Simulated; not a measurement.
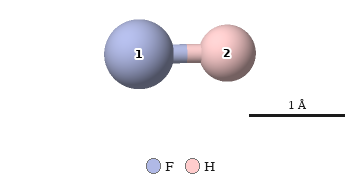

Figure 1. The starting structure (ball-and-stick view, seen at a tilt; atoms are numbered from 1 in the order of the input). Bond lengths as drawn: F–H 0.93 Å.

## Run report: HF, geometry relaxation

System: HF.
Method: RKS PBE0-D4/def2-TZVP.

Figures and captions count atoms from 1; the log counts them from 0 in places.

**Input**
```yaml
crystal:
  periodic: [false, false, false]
  atoms:
    - {symbol: F, position_ang: [2.448548, -0.856304, -0.586709]}
    - {symbol: H, position_ang: [1.827604, -0.863734, 0.110067]}
basis:
  gaussian: {orbitals: def2-TZVP}
hamiltonian: {xc: pbe0, dispersion: d4}
relax: {f_tol: 0.005, max_steps: 200}
```

Launch command:
```bash
dft run in.yaml --threads 4 --pin off --events-out ev --progress --plain --max-ram 9574MiB
```

**Log**
```
Functional definition: PBE0
  name "PBE0"
  cite "Adamo & Barone, J. Chem. Phys. 110, 6158 (1999) doi:10.1063/1.478522"
  cite "Perdew, Burke & Ernzerhof, Phys. Rev. Lett. 77, 3865 (1996) doi:10.1103/PhysRevLett.77.3865"
  parent pbe
  parameter a = 0.25
  parameter kappa = 0.804
  parameter beta = 0.06672455060314922
  exchange = (1 - a)*pbe_x(kappa = kappa, mu = beta*pi^2/3) + a*exact_x
  correlation = pbe_c(beta = beta)
200 factors; their error is unknown
mean field evaluation 1: about -2730.4158 eV, gradient 3.1e1 eV
mean field evaluation 2: about -2729.1101 eV, gradient 4.6e1 eV
mean field evaluation 4: about -2731.7838 eV, gradient 1.3e-1 eV
mean field evaluation 8: about -2731.7965 eV, gradient 1.2e-2 eV
mean field -2731.79650561 eV, -100.3916699029 hartree, gradient 6.8e-6 eV, S^2 0.000000; 0 other end points of the search recorded, 0 dependent functions left out
the calculation of the forces begins
reference -2731.79651424 eV, -100.3916702201 hartree; 5, 5 occupied and 32, 32 virtual orbitals, 200 factors
relax step   1: F+E_penalty+E_count = -2731.79802325 eV  Δ(F+E_penalty+E_count) = +0.000e0 eV  max|allowed force component| = 5.740e-1 eV/Å  Δτ_max = 0.0000 Å  (21 SCF iters, accepted)
these checks for a lower state are left out or cut short: starts, cluster_reference, orbital_swaps, neighbouring_geometries, increment
200 factors; their error is unknown
mean field evaluation 16: about -2731.7888 eV, gradient 1.2e-3 eV
mean field -2731.80146829 eV, -100.3918522782 hartree, gradient 2.5e-5 eV, S^2 0.000000; 0 other end points of the search recorded, 0 dependent functions left out
the calculation of the forces begins
reference -2731.80147677 eV, -100.3918525897 hartree; 5, 5 occupied and 32, 32 virtual orbitals, 200 factors
relax step   2: F+E_penalty+E_count = -2731.80298249 eV  Δ(F+E_penalty+E_count) = -4.959e-3 eV  max|allowed force component| = 1.241e-1 eV/Å  Δτ_max = 0.0053 Å  (25 SCF iters, accepted)
these checks for a lower state are left out or cut short: starts, cluster_reference, orbital_swaps, neighbouring_geometries, increment
200 factors; their error is unknown
mean field -2731.80169972 eV, -100.3918607829 hartree, gradient 2.5e-5 eV, S^2 0.000000; 0 other end points of the search recorded, 0 dependent functions left out
the calculation of the forces begins
reference -2731.80170815 eV, -100.3918610929 hartree; 5, 5 occupied and 32, 32 virtual orbitals, 200 factors
relax step   3: F+E_penalty+E_count = -2731.80321298 eV  Δ(F+E_penalty+E_count) = -2.305e-4 eV  max|allowed force component| = 4.369e-3 eV/Å  Δτ_max = 0.0014 Å  (25 SCF iters, accepted)
200 factors; their error is unknown
mean field evaluation 32: about -2731.7890 eV, gradient 2.0e-5 eV
```

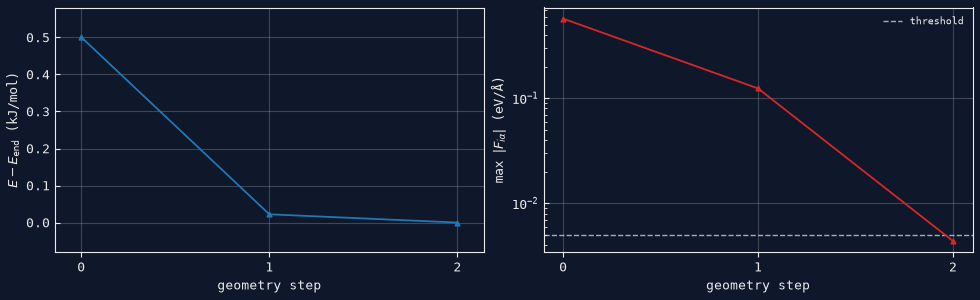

Figure 2. Progress of the relaxation, step by step (the first geometry is step 0 here and step 1 in the log). The largest moves after the best rigid fit, 0.007 Å, are those of F1 and H2. By element the largest moves are F 0.007 Å, H 0.007 Å. Among the contacts that change: F1–H2 0.933 → 0.920 Å. After 2 geometry steps the energy has fallen by 0.50 kJ/mol. Largest force component: 0.57 eV/Å at the start, 0.0044 eV/Å at the end. (Atoms are counted from 1 in the order of the input.)

```
mean field -2731.80169972 eV, -100.3918607829 hartree, gradient 2.5e-5 eV, S^2 0.000000; 1 other end points of the search recorded, 0 dependent functions left out
the calculation of the forces begins
reference -2731.80170815 eV, -100.3918610929 hartree; 5, 5 occupied and 32, 32 virtual orbitals, 200 factors
Total energy: -2731.80322142 eV, -100.3919167043 hartree
Atom 0 at     2.444096    -0.856357    -0.581714 Å, force     0.003893     0.000047    -0.004369 eV/Å
Atom 1 at     1.832056    -0.863681     0.105072 Å, force    -0.003893    -0.000047     0.004369 eV/Å
Dipole moment:    -0.266644    -0.003191     0.299208 e Å
```

**Trajectory as extended XYZ (Å, eV, eV/Å), 3 frames, from step=1 to step=3**
```
2
Properties=species:S:1:pos:R:3:forces:R:3 step=1 energy=-2731.79802
F     2.4485   -0.8563   -0.5867   -0.5115  -0.0061   0.5740
H     1.8276   -0.8637    0.1101    0.5115   0.0061  -0.5740
2
Properties=species:S:1:pos:R:3:forces:R:3 step=2 energy=-2731.80298
F     2.4450   -0.8563   -0.5828   -0.1106  -0.0013   0.1241
H     1.8311   -0.8637    0.1061    0.1106   0.0013  -0.1241
2
Properties=species:S:1:pos:R:3:forces:R:3 step=3 energy=-2731.80321
F     2.4441   -0.8564   -0.5817    0.0039   0.0000  -0.0044
H     1.8321   -0.8637    0.1051   -0.0039   0.0000   0.0044
```

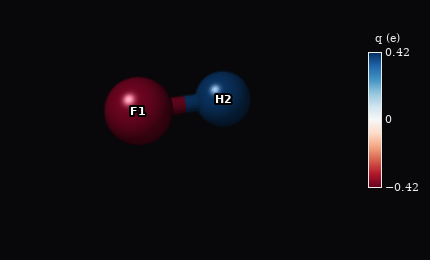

Figure 3. Mulliken charges, as the colour of each atom (ball-and-stick view, seen at a tilt; atoms are numbered from 1 in the order of the input). By element: F −0.40 and H +0.40 e.

**Key numbers**

| quantity | value |
| --- | --- |
| outcome | converged |
| total energy | −2731.8032 eV |
| mean-field energy | −2731.8017 eV |
| dispersion energy | −0.0015 eV |
| SCF solution under orbital rotations | stable |
| largest force (length of the vector) at the end | 0.006 eV/Å |
| dipole moment | 1.93 D |
| hardware | 4 threads of Arm Neoverse V2, 23 GiB of memory available, shared host |
| peak memory | 0.48 GiB |

Time and hardware: the PBE0-D4/def2-TZVP relaxation behind this (2 atoms in its input) needed 0.35 s (wall time) on 4 threads of Arm Neoverse V2. The machine was shared, so the time is rough. The program was a development build.
